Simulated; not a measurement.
## SiC (Moissanite 3C, F-43m): phonons and vibrational spectra

Wanted: phonon frequencies of SiC (Moissanite 3C, F-43m) and what follows from them.

Main program and level: unnamed code; DFT LDA, scalar-relativistic, plane waves, PAW; PAW set soft_1.

The experiments to compare with:

“On melting of silicon carbide under pressure” (2012, arxiv:1210.3244) quotes from earlier work for SiC, 3C polytype (zincblende) (single crystals from silicon oxide and carbon black reaction at 2800 K, annealed in air): lattice constant a (a of cubic 3C-SiC starting crystals) 4.357 Å [Starting-material characterisation; no method, uncertainty or temperature given].

“Insight into the structural, elastic and electronic properties of a new orthorhombic 6O-SiC polytype” (2020, pmc:7200658) quotes from earlier work for SiC, cubic 3C zincblende (literature value): band gap (indirect gap) 2.4 eV [literature value; measurement temperature and method not stated].

For SiC, 3C (beta, cubic zinc blende) (literature average; scatter up to 0.2), “Infrared properties of SiC particles” (1999, arxiv:astro-ph/9903031) quotes earlier work: ε∞ (high-frequency dielectric constant) 6.49 [average of published experimental values; polytype label garbled in the row, 3C inferred …].

For SiC, zincblende 3C (polycrystalline, some 6H present) (un-implanted polycrystalline wafer, mainly 3C with some 6H), “The effects of helium, strontium, and silver triple ions implanted into SiC” (2023, pmc:10585298) gives, by Raman spectroscopy, 532 nm: Raman mode (TO, upper component of the split transverse peak) about 794.3 cm⁻¹ [polycrystalline mixed 3C/6H wafer; TO peak is split, unlike ideal 3C].

For SiC, 3C (zinc blende) (high-purity CVD 3C-SiC wafer, 292 K), “Optical properties of silicon carbide for astrophysical applications I. New laboratory infrared reflectance spectra and optical constants” (2008, arxiv:0803.1210) gives, by FTIR reflectance, classical dispersion analysis: infrared mode (TO at Gamma) about 797.5 cm⁻¹ [TO position from reflectance band and dispersion fit; imperfect surface polish].

## (1) Starting point

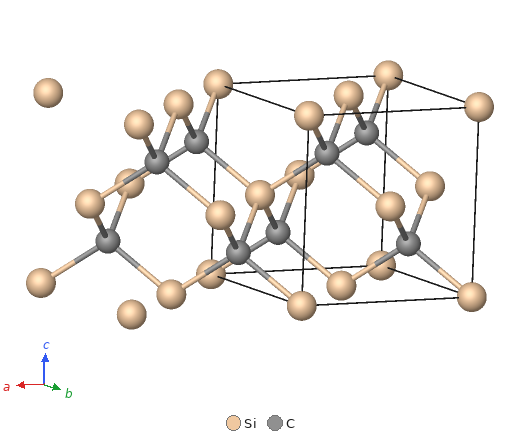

Start, viewed from a free direction; silicon light orange, carbon grey. 2×1×1 cells are drawn. This picture shows the conventional cell, with its axes. Bonds to atoms that aren't drawn are left out. Some periodic images of atoms are drawn too.

## (2) Relaxation

Harmonic phonons are second derivatives at a point where the forces vanish, and they are wanted at zero stress, so atoms and cell are relaxed first.

Input file input.yaml:

```yaml
crystal:
  lattice:
    - [0.0, 2.179, 2.179]
    - [2.179, 0.0, 2.179]
    - [2.179, 2.179, 0.0]
  atoms:
    - { symbol: Si, position: [0.0, 0.0, 0.0] }
    - { symbol: C, position: [0.25, 0.25, 0.25] }
kpoints:
  mp_grid: { grid: [10, 10, 10] }
hamiltonian:
  xc: lda
  pseudopotentials: { kind: paw, paw: { folder: soft_1 }, xc_functional: pbe }
scf:
  occupations: { method: gaussian, width: 0.02 }
output:
  forces: true
  stress: true
  eigenvalues: true
  write_density: true
  write_potential: true
  elf: true
  volumetric_format: npy
relax:
  adjacent_minimum: "off"
  f_tol: 0.005
  max_steps: 80
  cell: { stress_tol: 0.05 }
```

On the command line:

```console
$ dft run input.yaml --threads 8 --pin off --max-ram 16384MiB --backend cpu --events-out ev --progress --plain --runs-dir out
```

Numbers of over 12 decimals in the logs are rounded to 6 here.

Output:

```text
Engine: dft, x86_64-unknown-linux-gnu
Pseudopotentials: kind: paw
Pseudopotential: Si, paw, valence charge 4, recommended cutoff 420 eV (normal), soft_1/Si.paw
Pseudopotential: C, paw, valence charge 4, recommended cutoff 420 eV (normal), soft_1/C.paw
Functional definition: SPW92
  exchange = slater_x
  correlation = pw_c
Crystal: 2 atoms, lattice volume = 20.692 Å³
Basis set: ecut = 420 eV, 411 PW (Γ)
Bands: 8, of which v1, the nominal top of the filled ones, is band 4 counted from 1 (3 counted from 0)
Symmetry: 24 space group operations
Space group: F-43m (ITA 216), of the structure as read, at distance tolerance 2.7e-5 Å
k-points: 47 of 1000 (time reversal used)
Non-local potential: Si, projectors of the file, l = 0: 2, l = 1: 2, l = 2: 1
Non-local potential: C, projectors of the file, l = 0: 2, l = 1: 2, l = 2: 1
PAW form: soft (Blöchl's): semilocal exchange-correlation on the pseudo side does not see the compensation charge
PAW frozen core: Si, regenerated for the run's functional, and the local potential with it (the file was generated under x = pbe(κ = 0.804, μ = 0.219515), c = pbe(β = 0.066725))
PAW frozen core: C, regenerated for the run's functional, and the local potential with it (the file was generated under x = pbe(κ = 0.804, μ = 0.219515), c = pbe(β = 0.066725))
PAW one-centre angular grid: Si, 110 points (default); XC on 64 Gauss nodes
PAW one-centre angular grid: C, 110 points (default); XC on 64 Gauss nodes
Initial density: superposition of atomic densities (chi_scale 0.1, normalization cell, long waves kept (reshape's long-wave potential 0.00 eV rms))
Initial wavefunctions: pseudopotential atomic-orbital guess
Functional: x = slater, c = lda
SCF iter   1: F=—  HF=-853.735342 eV  |F-HF|=—  |Δ(HF+E_count)|=         —  Δρ=1.37e-1  dr2=4.76e0  ethr=3.10e-3  ⟨swp⟩=6.1  Hψ=3217  notcnv=0
preconditioner: auto → none  [insulator: Δε(μ)=3.327 eV  Ē_g=14.658 eV  σ=0.020 eV  W_gap=1.00  n_scr=0 (ndim 8)  ℏωp=23.1 eV  f_vac=0.000  D(μ)=0.00/eV (n_scr^D=0)  ε∞_Penn≈3.5]
SCF iter   2: F=—  HF=-852.310313 eV  |F-HF|=—  |Δ(HF+E_count)|=    1.43e0  Δρ=5.07e-2  dr2=3.54e-1  ethr=3.10e-3  ⟨swp⟩=3.1  Hψ=1305  notcnv=0
SCF iter   3: F=—  HF=-852.207826 eV  |F-HF|=—  |Δ(HF+E_count)|=   1.02e-1  Δρ=1.88e-2  dr2=3.86e-2  ethr=3.10e-3  ⟨swp⟩=2.3  Hψ=795  notcnv=0
SCF iter   4: F=—  HF=-852.199178 eV  |F-HF|=—  |Δ(HF+E_count)|=   8.65e-3  Δρ=1.34e-3  dr2=1.93e-4  ethr=4.82e-4  ⟨swp⟩=2.0  Hψ=561  notcnv=0
SCF iter   5: F=—  HF=-852.199250 eV  |F-HF|=—  |Δ(HF+E_count)|=   7.23e-5  Δρ=1.68e-4  dr2=1.89e-6  ethr=2.41e-6  ⟨swp⟩=2.4  Hψ=558  notcnv=0
SCF iter   6: F=—  HF=-852.199252 eV  |F-HF|=—  |Δ(HF+E_count)|=   1.88e-6  Δρ=3.54e-5  dr2=1.15e-7  ethr=1.25e-9  ⟨swp⟩=10.4  Hψ=2785  notcnv=0
SCF iter   7: F=-852.199252 eV  HF=-852.199252 eV  |F-HF|=4.27e-10  |Δ(HF+E_count)|=   2.88e-8  Δρ=5.36e-6  dr2=2.26e-9  ethr=1.25e-9  ⟨swp⟩=7.0  Hψ=1639  notcnv=0
SCF 1 converged in 7 iterations: F = -852.199252 eV  dr2 = 2.26e-9
  greatest PAW one-centre occupation: 0.639 electrons in one spin orbital (limit 2), on the C atom at site 1 (counted from 0), in its partial waves of l = 0
relax step   1: F+E_penalty+E_count = -852.19925176 eV  Δ(F+E_penalty+E_count) = +0.000e0 eV  max|allowed force component| = 3.701e-16 eV/Å  Δτ_max = 0.0000 Å  P = -4.419 GPa  Ω = 20.692 Å³  (7 SCF iters, dr2 threshold 1.00e-7 eV, accepted)
Crystal: 2 atoms, lattice volume = 20.475 Å³
Initial density: handed on by an earlier stage of this run
Initial wavefunctions: those handed on with the density
iter 1 solved again at ethr=2.35e-5 eV; its pass at ethr=3.10e-3 eV (dr2=1.88e-3 eV) is discarded
SCF iter   1: F=—  HF=-852.204585 eV  |F-HF|=—  |Δ(HF+E_count)|=         —  Δρ=2.69e-3  dr2=1.83e-3  ethr=2.35e-5  ⟨swp⟩=1.2  Hψ=3318  notcnv=0
preconditioner: auto → none  [insulator: Δε(μ)=1.345 eV  Ē_g=14.023 eV  σ=0.020 eV  W_gap=1.00  n_scr=0 (ndim 8)  ℏωp=23.2 eV  f_vac=0.000  D(μ)=0.00/eV (n_scr^D=0)  ε∞_Penn≈3.7]
SCF iter   2: F=—  HF=-852.204008 eV  |F-HF|=—  |Δ(HF+E_count)|=   5.77e-4  Δρ=7.58e-4  dr2=1.01e-4  ethr=2.29e-5  ⟨swp⟩=2.5  Hψ=729  notcnv=0
SCF iter   3: F=—  HF=-852.203972 eV  |F-HF|=—  |Δ(HF+E_count)|=   3.67e-5  Δρ=2.02e-4  dr2=7.12e-6  ethr=1.26e-6  ⟨swp⟩=2.6  Hψ=549  notcnv=0
SCF iter   4: F=-852.203968 eV  HF=-852.203968 eV  |F-HF|=2.13e-8  |Δ(HF+E_count)|=   3.32e-6  Δρ=2.20e-5  dr2=6.05e-8  ethr=2.50e-9  ⟨swp⟩=6.6  Hψ=2240  notcnv=0
SCF 2 converged in 4 iterations: F = -852.203968 eV  dr2 = 6.05e-8
  greatest PAW one-centre occupation: 0.641 electrons in one spin orbital (limit 2), on the C atom at site 1 (counted from 0), in its partial waves of l = 0
relax step   2: F+E_penalty+E_count = -852.20396844 eV  Δ(F+E_penalty+E_count) = -4.717e-3 eV  max|allowed force component| = 9.252e-17 eV/Å  Δτ_max = 0.0000 Å  P = -2.105 GPa  Ω = 20.475 Å³  energy of the carried Pulay correction = +2.774e-4 eV  (4 SCF iters, dr2 threshold 2.00e-7 eV, accepted)
Crystal: 2 atoms, lattice volume = 20.281 Å³
iter 1 solved again at ethr=1.93e-5 eV; its pass at ethr=3.10e-3 eV (dr2=1.55e-3 eV) is discarded
SCF iter   1: F=—  HF=-852.205974 eV  |F-HF|=—  |Δ(HF+E_count)|=         —  Δρ=2.45e-3  dr2=1.51e-3  ethr=1.93e-5  ⟨swp⟩=1.2  Hψ=3285  notcnv=0
preconditioner: auto → none  [insulator: Δε(μ)=1.334 eV  Ē_g=14.110 eV  σ=0.020 eV  W_gap=1.00  n_scr=0 (ndim 8)  ℏωp=23.3 eV  f_vac=0.000  D(μ)=0.00/eV (n_scr^D=0)  ε∞_Penn≈3.7]
SCF iter   2: F=—  HF=-852.205496 eV  |F-HF|=—  |Δ(HF+E_count)|=   4.78e-4  Δρ=6.83e-4  dr2=7.97e-5  ethr=1.88e-5  ⟨swp⟩=2.5  Hψ=729  notcnv=0
SCF iter   3: F=—  HF=-852.205466 eV  |F-HF|=—  |Δ(HF+E_count)|=   2.98e-5  Δρ=1.87e-4  dr2=5.90e-6  ethr=9.96e-7  ⟨swp⟩=2.6  Hψ=548  notcnv=0
SCF iter   4: F=-852.205463 eV  HF=-852.205463 eV  |F-HF|=1.87e-8  |Δ(HF+E_count)|=   2.76e-6  Δρ=2.06e-5  dr2=5.33e-8  ethr=2.50e-9  ⟨swp⟩=6.5  Hψ=2138  notcnv=0
SCF 3 converged in 4 iterations: F = -852.205463 eV  dr2 = 5.33e-8
  greatest PAW one-centre occupation: 0.642 electrons in one spin orbital (limit 2), on the C atom at site 1 (counted from 0), in its partial waves of l = 0
relax step   3: F+E_penalty+E_count = -852.20546310 eV  Δ(F+E_penalty+E_count) = -1.495e-3 eV  max|allowed force component| = 1.110e-16 eV/Å  Δτ_max = 0.0000 Å  P = +0.062 GPa  Ω = 20.281 Å³  energy of the carried Pulay correction = +5.272e-4 eV  (4 SCF iters, dr2 threshold 2.00e-7 eV, accepted)
[...]
relax step   4: F+E_penalty+E_count = -852.20545710 eV  Δ(F+E_penalty+E_count) = +5.994e-6 eV  max|allowed force component| = 1.156e-16 eV/Å  Δτ_max = 0.0000 Å  P = +0.000 GPa  Ω = 20.286 Å³  energy of the carried Pulay correction = +5.201e-4 eV  (3 SCF iters, dr2 threshold 9.49e-9 eV, accepted)
Initial wavefunctions: pseudopotential atomic-orbital guess (no wavefunctions were taken with the density)
iter 1 solved again at ethr=1.26e-7 eV; its pass at ethr=3.10e-3 eV (dr2=1.01e-5 eV) is discarded
SCF iter   1: F=—  HF=-852.204955 eV  |F-HF|=—  |Δ(HF+E_count)|=         —  Δρ=6.27e-5  dr2=1.06e-7  ethr=1.26e-7  ⟨swp⟩=3.1  Hψ=4434  notcnv=0
preconditioner: auto → none  [insulator: Δε(μ)=1.301 eV  Ē_g=14.096 eV  σ=0.020 eV  W_gap=1.00  n_scr=0 (ndim 8)  ℏωp=23.3 eV  f_vac=0.000  D(μ)=0.00/eV (n_scr^D=0)  ε∞_Penn≈3.7]
SCF iter   2: F=—  HF=-852.204955 eV  |F-HF|=—  |Δ(HF+E_count)|=   2.69e-8  Δρ=3.11e-5  dr2=2.49e-8  ethr=1.32e-9  ⟨swp⟩=2.3  Hψ=555  notcnv=0
SCF iter   3: F=—  HF=-852.204955 eV  |F-HF|=—  |Δ(HF+E_count)|=   2.85e-8  Δρ=7.69e-6  dr2=5.07e-9  ethr=3.11e-10  ⟨swp⟩=2.0  Hψ=538  notcnv=0
SCF iter   4: F=-852.204955 eV  HF=-852.204955 eV  |F-HF|=1.14e-12  |Δ(HF+E_count)|=  2.03e-10  Δρ=5.50e-7  dr2=1.79e-11  ethr=1.00e-12  ⟨swp⟩=4.9  Hψ=1802  notcnv=0
SCF 5 converged in 4 iterations: F = -852.204955 eV  dr2 = 1.79e-11
relax step   5: F+E_penalty+E_count = -852.20495544 eV  Δ(F+E_penalty+E_count) = +5.017e-4 eV  max|allowed force component| = 1.203e-16 eV/Å  Δτ_max = 0.0000 Å  P = -0.041 GPa  Ω = 20.286 Å³  stress off target by 4.07e-2 GPa  SCF on the basis re-selected at this cell (its energy is not comparable with the rows above)  (4 SCF iters)
basis re-selected at this cell: Δ(F+E_penalty+E_count) = +5.017e-4 eV, ΔP = -0.041 GPa vs the last step (what re-selecting the basis moved, of the pressure what is left beyond the Pulay correction that the steps carried, after the strain that the cell walked since its last selection, with what the two solves' SCF thresholds leave and, on support functions, any second-order correction that the steps lacked; it is no m [...]
SCF converged after 4 iterations
Free energy (F): -852.204955 eV
Harris-Foulkes:  -852.204955 eV  (|F-HF|=1.14e-12)
Internal energy: -852.204955 eV  (E = F + TS)
E sigma→0 (E₀):  -852.204955 eV
Fermi energy:    10.146731 eV
--- Per-component energies (eV) ---
  E_band       = 28.623211
  E_kinetic    = 134.314714
  E_local      = -95.856426  (includes V_loc(G=0)·N_el)
  E_nonlocal   = 47.391120
  E_hartree    = 31.336275
  E_xc         = -105.209988
  E_vxc        = -109.124426  (∫ρ·V_xc dr)
  E_paw        = -577.657827  (= ΣΔE_a)
  E_vpaw       = -10.774355  (= ΣTr[D̂ρ^β])
  E_aug_tail   = 0.000048  (compensation charges beyond the density's cutoff)
  E_ewald      = -286.670034
  E_core_change = 0.147163  (= ΣΔE_core)
  E_smearing   = -0.000000  (= −TS)
  E_closure    = 0.000000  (closes the sum)
  Σ components = -852.204955   (vs F -852.204955, Δ=0.00e0)
--- Forces (eV/Å), atoms counted from 1 ---
  atom   1  Si    -0.00000000    -0.00000000    -0.00000000
  atom   2  C     -0.00000000     0.00000000     0.00000000
  max |Σ_I F_I| component: 1.11e-16 eV/Å
--- Stress (GPa, compression-positive) ---
       -0.040651       0.000000       0.000000
        0.000000      -0.040651       0.000000
        0.000000       0.000000      -0.040651
  P = ⅓ Tr σ = -0.0407 GPa (-0.407 kbar)
--- Band table (eV; the first three rows and the last of 47) ---
  k-point 0: bands = ["-5.9834", "9.4964", "9.4964", "9.4964", "15.9893", "16.8289", "16.8289", "16.8289"]
  k-point 1: bands = ["-5.7843", "8.4950", "9.3614", "9.3614", "16.1727", "17.0735", "17.0735", "17.1538"]
  k-point 2: bands = ["-5.1953", "6.3654", "9.0513", "9.0513", "15.8219", "17.4293", "17.4293", "18.3660"]
  k-point 46: bands = ["-0.5599", "2.3083", "4.5896", "4.8244", "14.1450", "17.5559", "19.5945", "20.7197"]
--- Relaxed structure (4 steps of the walk, 4 accepted, 1 SCFs on fresh bases) ---
  F+E_penalty+E_count = -852.20495544 eV   max|allowed force component| = 1.203e-16 eV/Å   (the final SCF, on the basis selected at the relaxed cell)
  cell:  # Å, volume = 20.2862 Å³
    - [0, 2.164662, 2.164662]
    - [2.164662, 0, 2.164662]
    - [2.164662, 2.164662, 0]
  atoms:
    - { symbol: Si, position: [0, 0, 0] }
    - { symbol: C, position: [0.25, 0.25, 0.25] }
```

The job ended after 1.4 s (8 threads of Intel Xeon at 2.60GHz (Ice Lake), shared host; peak memory 0.37 GiB; 7 s of CPU time).

The steps of the relaxation:

```
step  energy less that of the first step (eV)  largest force component (eV/Å)  pressure (GPa)  volume (Å³)
   1                                   0.0000                          0.0000           -4.42        20.69
   2                                  -0.0047                          0.0000           -2.11        20.47
   3                                  -0.0062                          0.0000            0.06        20.28
   4                                  -0.0062                          0.0000            0.00        20.29
  5*                                  -0.0057                          0.0000           -0.04        20.29
```

Relaxation steps marked * repeat the geometry before them on a plane-wave basis chosen anew for their cell, so energy and pressure can jump there.

Forces are held to the 24 operations that the run works with; a distortion that breaks them can't arise in this run.

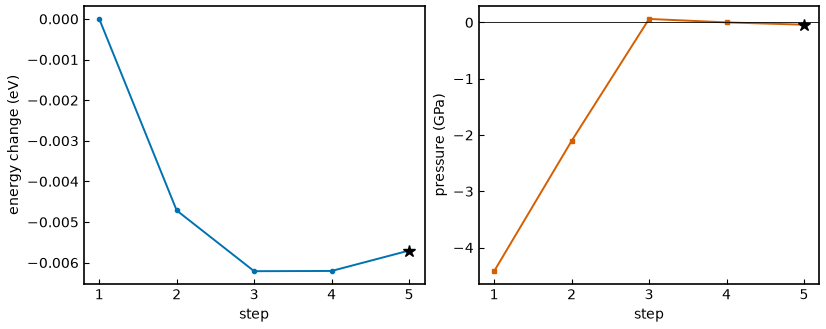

Energy and pressure along the relaxation. Stars mark steps on a basis chosen anew.

| conventional cell, symmetrised | before | after | change |
| --- | --- | --- | --- |
| a (Å) | 4.358 | 4.329 | -0.7 % |
| b (Å) | 4.358 | 4.329 | -0.7 % |
| c (Å) | 4.358 | 4.329 | -0.7 % |
| volume (Å³/atom) | 10.35 | 10.14 | -2.0 % |

The relaxed structure:

```cif
data_structure
_symmetry_space_group_name_H-M 'P 1'
_symmetry_Int_Tables_number 1
_cell_length_a 3.0613
_cell_length_b 3.0613
_cell_length_c 3.0613
_cell_angle_alpha 60.000
_cell_angle_beta 60.000
_cell_angle_gamma 60.000
_cell_volume 20.29
loop_
_atom_site_label
_atom_site_type_symbol
_atom_site_fract_x
_atom_site_fract_y
_atom_site_fract_z
_atom_site_occupancy
Si1 Si 0.00000 0.00000 0.00000 1
C2 C 0.25000 0.25000 0.25000 1
```

Numbers from this step:

- pressure: -0.04065 GPa
- gap on the k-mesh: 1.301 eV
- volume per atom: 10.14 Å³
- direct gap on mesh: 4.537 eV

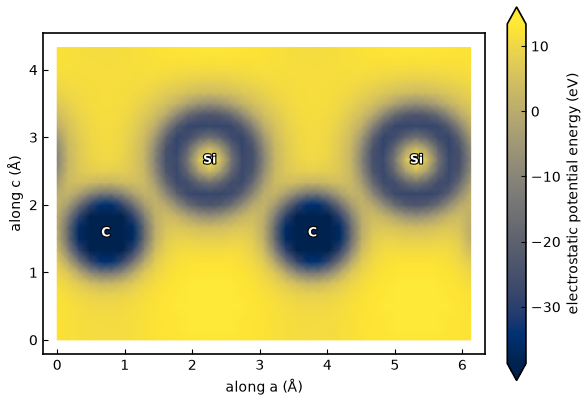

Electrostatic potential energy in the ac plane of a cell with a along [110], b along [-110] and c along [001] of the cube at fractional y = 0.000, with atoms of Si and C within 0.2 Å of it. With pseudopotentials it is smooth inside the atoms' cores, unlike the true potential. The map starts off the cell's origin, so that atoms lie inside it.

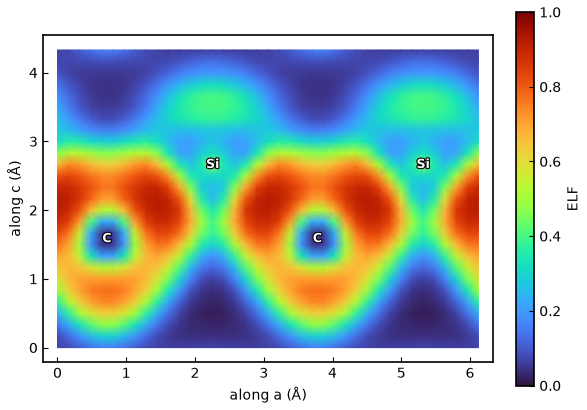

ELF in the ac plane of a cell with a along [110], b along [-110] and c along [001] of the cube at fractional y = 0.000, with atoms of Si and C within 0.2 Å of it. It is the smooth field of the valence electrons, not physical close to the nuclei. The map starts off the cell's origin, so that atoms lie inside it.

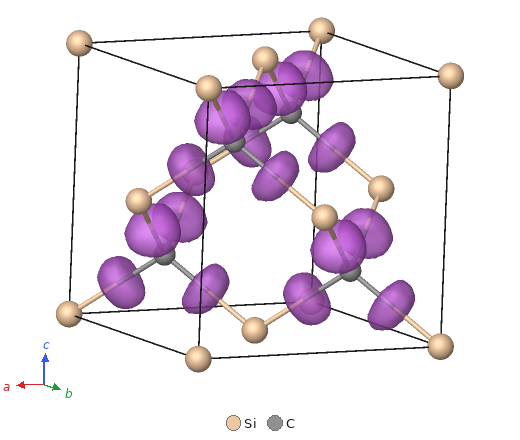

Surface of ELF = 0.84. Bonds to atoms that aren't drawn are left out.

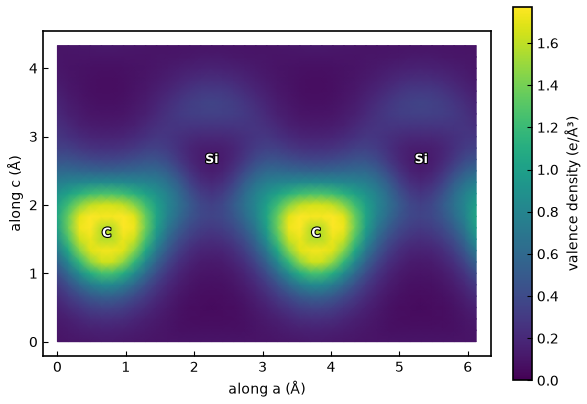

Valence density in the ac plane of a cell with a along [110], b along [-110] and c along [001] of the cube at fractional y = 0.000, with atoms of Si and C within 0.2 Å of it. It is the smooth field of the valence electrons, not physical close to the nuclei. The map starts off the cell's origin, so that atoms lie inside it.

In this step the volume went from 10.35 to 10.14 Å³/atom.

## (3) Relaxing to small forces for the phonons

Phonons need a cell at rest on their own settings, so the relaxation is repeated with tight tolerances on forces and stress on the k mesh and occupations of the first response run.

Input file input.yaml:

```yaml
crystal:
  lattice:
    - [0.0, 2.1646624483, 2.1646624483]
    - [2.1646624483, 0.0, 2.1646624483]
    - [2.1646624483, 2.1646624483, 0.0]
  atoms:
    - { symbol: Si, position: [0.0, 0.0, 0.0] }
    - { symbol: C, position: [0.25, 0.25, 0.25] }
kpoints:
  mp_grid: { grid: [12, 12, 12] }
hamiltonian:
  xc: lda
  pseudopotentials: { kind: paw, paw: { folder: soft_1 }, xc_functional: pbe }
scf:
  occupations: { method: fixed }
output:
  forces: true
  stress: true
  eigenvalues: true
relax:
  adjacent_minimum: "off"
  f_tol: 0.001
  max_steps: 60
  cell: { stress_tol: 0.01 }
```

Output:

```text
[...]
Crystal: 2 atoms, lattice volume = 20.286 Å³
Basis set: ecut = 420 eV, 411 PW (Γ)
Bands: 8, of which v1, the nominal top of the filled ones, is band 4 counted from 1 (3 counted from 0)
Symmetry: 24 space group operations
[...]
k-points: 72 of 1728 (time reversal used)
[...]
P = ⅓ Tr σ = -0.0000 GPa (-0.000 kbar)
--- Band table (eV; the first three rows and the last of 72) ---
[...]
--- Relaxed structure (3 steps of the walk, 3 accepted, 1 SCFs on fresh bases) ---
[...]
cell:  # Å, volume = 20.2826 Å³
    - [0, 2.164534, 2.164534]
    - [2.164534, 0, 2.164534]
    - [2.164534, 2.164534, 0]
  atoms:
    - { symbol: Si, position: [0, 0, 0] }
    - { symbol: C, position: [0.250000, 0.250000, 0.250000] }
[key lines of the parts left out:]
SCF converged after 4 iterations
Free energy (F): -852.205128 eV
Fermi energy:    9.498478 eV
```

Wall time 1.4 s (8 threads); peak memory 0.37 GiB.

Little changed from the start: no atom moved by 0.005 Å and no cell edge by 0.1 %.

This step gave:

* pressure: -4.53e-5 GPa

The forces vanish by symmetry and the pressure is 0.000 GPa, within the tolerances set. The cell now holds 10.14 Å³/atom.

(Part 1 of 3 ends here.)

[Logs are printed without paths, hosts, clocks, repeated set-up lines and the standing remarks that a program may print on its own settings, such as how far it seeks lower states.]

[Hosts, paths, dates, database ids (printed as entryN), source tags and the programs' standing remarks are cut or masked in the printed files.]
